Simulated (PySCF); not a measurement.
# GeH3F (fluorogermane): levels of theory compared

Aim: a comparison of 6 runs (HF/3-21G, B3LYP/6-31G*, B2PLYP/aug-cc-pVDZ, PBE/aug-cc-pVDZ, PBE0/aug-cc-pVDZ, wB97X/aug-cc-pVDZ) of GeH3F (fluorogermane). The job is set up through a Python script.

Program for the calculation: PySCF 2.14.0.

5 further runs of the same task are left out: 2 that didn't finish, 3 set aside as unsound or not needed. Runs told in other sessions of the task aren't counted.

**1. The molecule**

GeH3F has 5 atoms, charge 0, and is taken as a singlet. SMILES: `[F][GeH3]`. The shape is that of a PBE0-D4/def2-TZVP optimisation.

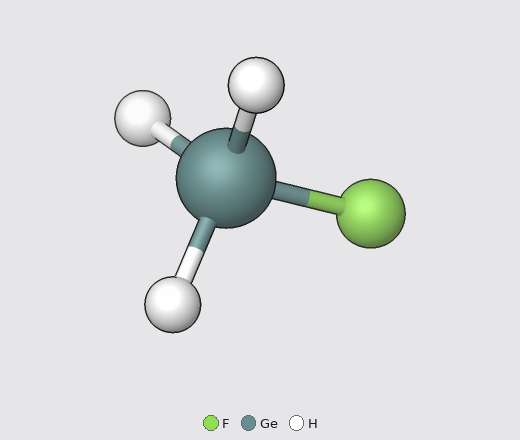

The structure, seen from a chosen angle (fluorine green, germanium teal, hydrogen white).

**2. A single-point energy at HF/3-21G (run 1)**

Contents of geometry.xyz:

```xyz
5

F     -1.046500     0.474300     1.162200
Ge     0.068200    -0.041600    -0.072800
H      1.331000    -0.512000     0.658600
H     -0.627800    -1.178000    -0.831200
H      0.325100     1.183600    -0.958100
```

Contents of input.py:

```python
# [F][GeH3]
from pyscf import gto

molecule = gto.M(
    atom='geometry.xyz',
    max_memory=1860,
    charge=0,
    verbose=3,
    basis='3-21g',
)

mf = molecule.RHF()
mf.conv_tol = 1e-10
mf.kernel()
if not mf.converged:
    mf = mf.newton().run(mf.mo_coeff, mf.mo_occ)

energy = mf.e_tot
print('E(%s) = %.9f' % ('HF', energy))
```

Command:

```sh
OMP_NUM_THREADS=1 python input.py
```

Output:

```text
converged SCF energy = -2166.00115624764
E(HF) = -2166.001156248
```

Wall time 0.91 s (1 thread of Arm Neoverse V1, shared host); peak memory 0.12 GiB.

**3. A single-point energy at B3LYP/6-31G(d) (spherical functions) (run 2)**

Contents of run.py:

```python
from pyscf import gto, dft

mol = gto.M(
    atom='''
F     -1.977598     0.896297     2.196240
Ge     0.128879    -0.078613    -0.137572
H      2.515225    -0.967540     1.244574
H     -1.186370    -2.226097    -1.570740
H      0.614350     2.236680    -1.810547
''',
    max_memory=1860,
    verbose=4,
    basis='6-31g*',
    unit='bohr',
)

mf = dft.RKS(mol)
mf.xc = 'b3lyp'
mf.conv_tol = 1e-10
mf.grids.level = 5
mf.kernel()
if not mf.converged:
    mf = mf.newton().run(mf.mo_coeff, mf.mo_occ)

energy = mf.e_tot
print(f'total energy: {energy:.8f} hartree')
```

Command:

```sh
OMP_NUM_THREADS=1 python run.py
```

Output:

```text
PySCF version 2.14.0

[INPUT] num. atoms = 5
[INPUT] num. electrons = 44
[INPUT] charge = 0
[INPUT] spin (= nelec alpha-beta = 2S) = 0
[INPUT] symmetry False subgroup None
[INPUT] Mole.unit = bohr
[INPUT] Symbol           X                Y                Z      unit          X                Y                Z       unit  Magmom
[INPUT]  1 F     -1.046499793961   0.474299946616   1.162200157711 AA   -1.977598000000   0.896297000000   2.196240000000 Bohr   0.0
[INPUT]  2 Ge     0.068199829766  -0.041600208082  -0.072799967261 AA    0.128879000000  -0.078613000000  -0.137572000000 Bohr   0.0
[INPUT]  3 H      1.330999750336  -0.512000118654   0.658600198104 AA    2.515225000000  -0.967540000000   1.244574000000 Bohr   0.0
[INPUT]  4 H     -0.627799967719  -1.177999801697  -0.831199812280 AA   -1.186370000000  -2.226097000000  -1.570740000000 Bohr   0.0
[INPUT]  5 H      0.325100019529   1.183600084121  -0.958100211700 AA    0.614350000000   2.236680000000  -1.810547000000 Bohr   0.0

nuclear repulsion = 126.69903615816
number of shells = 24
number of NR pGTOs = 134
number of NR cGTOs = 52
basis = 6-31g*
ecp = {}

******** <class 'pyscf.dft.rks.RKS'> ********
method = RKS
initial guess = minao
damping factor = 0
level_shift factor = 0
DIIS = <class 'pyscf.scf.diis.CDIIS'>
diis_start_cycle = 1
diis_space = 8
diis_damp = 0
SCF conv_tol = 1e-10
SCF conv_tol_grad = None
SCF max_cycles = 50
direct_scf = True
direct_scf_tol = 1e-13
XC library pyscf.dft.libxc version 7.0.0
    S. Lehtola, C. Steigemann, M. J.T. Oliveira, and M. A.L. Marques.,  SoftwareX 7, 1–5 (2018)
XC functionals = b3lyp
    P. J. Stephens, F. J. Devlin, C. F. Chabalowski, and M. J. Frisch.,  J. Phys. Chem. 98, 11623 (1994)
radial grids:
    Treutler-Ahlrichs [JCP 102, 346 (1995); DOI:10.1063/1.469408] (M4) radial grids

becke partition: Becke, JCP 88, 2547 (1988); DOI:10.1063/1.454033
pruning grids: <function nwchem_prune>
grids dens level: 5
symmetrized grids: False
atomic radii adjust function: <function treutler_atomic_radii_adjust>
small_rho_cutoff = 0
Set gradient conv threshold to 1e-05
Initial guess from minao.
tot grids = 159240
init E= -2177.72204935416
  HOMO = -0.351865821157422  LUMO = -0.0465151163473125  gap/eV = 8.30902
cycle= 1 E= -2178.33402155734  delta_E= -0.612  |g|= 0.747  |ddm|= 1.88
  HOMO = -0.20034933512314  LUMO = -0.00673795056438475  gap/eV = 5.26843
cycle= 2 E= -2178.09242885814  delta_E= 0.242  |g|= 1.43  |ddm|= 1.56
  HOMO = -0.341832118570277  LUMO = -0.0130774210537439  gap/eV = 8.94587
cycle= 3 E= -2178.41695187539  delta_E= -0.325  |g|= 0.117  |ddm|= 1.12
  HOMO = -0.334691033314479  LUMO = -0.00782407615776171  gap/eV = 8.89450
cycle= 4 E= -2178.41850996496  delta_E= -0.00156  |g|= 0.0378  |ddm|= 0.0878
  HOMO = -0.336489219961627  LUMO = -0.00818195106696695  gap/eV = 8.93370
cycle= 5 E= -2178.41865126411  delta_E= -0.000141  |g|= 0.00314  |ddm|= 0.0157
  HOMO = -0.33662168493397  LUMO = -0.00816559561754193  gap/eV = 8.93775
cycle= 6 E= -2178.41865366465  delta_E= -2.4e-06  |g|= 0.000322  |ddm|= 0.00351
  HOMO = -0.336610599965166  LUMO = -0.00814010202740878  gap/eV = 8.93814
cycle= 7 E= -2178.41865369853  delta_E= -3.39e-08  |g|= 6.49e-05  |ddm|= 0.000537
  HOMO = -0.336624080265552  LUMO = -0.00815153843471128  gap/eV = 8.93819
cycle= 8 E= -2178.4186536996  delta_E= -1.07e-09  |g|= 7.39e-06  |ddm|= 9.42e-05
  HOMO = -0.33662270574738  LUMO = -0.00815022785279762  gap/eV = 8.93819
cycle= 9 E= -2178.41865369961  delta_E= -8.64e-12  |g|= 1.11e-06  |ddm|= 9.17e-06
  HOMO = -0.336622544223027  LUMO = -0.00815030024550989  gap/eV = 8.93819
Extra cycle  E= -2178.41865369961  delta_E= -5.46e-12  |g|= 1.55e-06  |ddm|= 2.45e-06
converged SCF energy = -2178.41865369961
total energy: -2178.41865370 hartree
```

Wall time 6.3 s (1 thread of Arm Neoverse V1, shared host); peak memory 0.29 GiB.

Runs 3 to 4 aren't shown in full; the table further down has their settings and results.

**4. The energy at PBE0/aug-cc-pVDZ (run 5)**

Contents of calc.py:

```python
# [F][GeH3]
from pyscf import gto, dft

molecule = gto.M(
    atom=[
    ('F', (-1.046500, 0.474300, 1.162200)),
    ('Ge', (0.068200, -0.041600, -0.072800)),
    ('H', (1.331000, -0.512000, 0.658600)),
    ('H', (-0.627800, -1.178000, -0.831200)),
    ('H', (0.325100, 1.183600, -0.958100)),
],
    max_memory=1860,
    verbose=3,
    spin=0,
    basis='aug-cc-pvdz',
    charge=0,
)

calc0 = dft.RKS(molecule)
calc0.xc = 'pbe0'
calc0.conv_tol = 1e-10
calc0.grids.level = 5
calc0.kernel()
if not calc0.converged:
    calc0 = calc0.newton().run(calc0.mo_coeff, calc0.mo_occ)

e_tot = calc0.e_tot
print('E = %.10f Eh' % e_tot)
```

Command:

```sh
OMP_NUM_THREADS=1 python calc.py
```

Output:

```text
converged SCF energy = -2178.28878353489
E = -2178.2887835349 Eh
```

It took 11 s on 1 thread of Arm Neoverse V1, shared host; peak memory 0.43 GiB.

**5. A single-point energy at wB97X/aug-cc-pVDZ (run 6)**

Contents of input.py:

```python
from pyscf import gto, dft

mol = gto.Mole()
mol.atom = '''
F   -1.046500   0.474300   1.162200
Ge   0.068200  -0.041600  -0.072800
H    1.331000  -0.512000   0.658600
H   -0.627800  -1.178000  -0.831200
H    0.325100   1.183600  -0.958100
'''
mol.verbose = 3
mol.max_memory = 1860
mol.basis = 'aug-cc-pvdz'
mol.build()

mf = dft.RKS(mol)
mf.xc = 'wb97x'
mf.grids.level = 5
mf.conv_tol = 1e-10
mf.kernel()
if not mf.converged:
    mf = mf.newton().run(mf.mo_coeff, mf.mo_occ)

e_final = mf.e_tot
print('E = %.10f Eh' % e_final)
```

Command:

```sh
OMP_NUM_THREADS=1 python input.py
```

Output:

```text
converged SCF energy = -2178.67305033994
E = -2178.6730503399 Eh
```

Run time: 18 s. Hardware: 1 thread of Arm Neoverse V1, shared host; peak memory 0.43 GiB.

**6. Overview of the runs**

| run | level | integration grid | frozen core orbitals | energy (Eh) | dipole moment (D) | HOMO energy (eV) | LUMO energy (eV) | wall time |
| --- | --- | --- | --- | --- | --- | --- | --- | --- |
| 1 | HF/3-21G | – | – | -2166.001156 | 2.52 | -13.04 | 3.66 | 0.91 s |
| 2 | B3LYP/6-31G* (spherical functions) | 5 | – | -2178.418654 | 2.08 | -9.16 | -0.22 | 6.3 s |
| 3 | B2PLYP/aug-cc-pVDZ | 5 | 10 | -2178.171550 | 2.33 | -11.07 | 0.19 | 11 s |
| 4 | PBE/aug-cc-pVDZ | 5 | – | -2178.229164 | 2.08 | -8.18 | -1.35 | 11 s |
| 5 | PBE0/aug-cc-pVDZ | 5 | – | -2178.288784 | 2.21 | -9.70 | -0.57 | 11 s |
| 6 | wB97X/aug-cc-pVDZ | 5 | – | -2178.673050 | 2.26 | -12.14 | 1.10 | 18 s |

**7. What came out**

```
            quantity           value
 run 6: total energy  -2178.67305 Eh
run 6: dipole moment          2.26 D
  run 6: HOMO energy       -12.14 eV
  run 6: LUMO energy         1.10 eV
run 6: HOMO–LUMO gap        13.24 eV
```

In words: The dipole moment (its size) runs from 2.08 D (PBE/aug-cc-pVDZ) to 2.52 D (HF/3-21G). The two ends differ in method and basis. The HOMO–LUMO gap runs from 6.83 eV (PBE/aug-cc-pVDZ) to 16.70 eV (HF/3-21G). Totals of different functionals can't be ranked against each other. All runs together took 58 s, the longest 18 s.
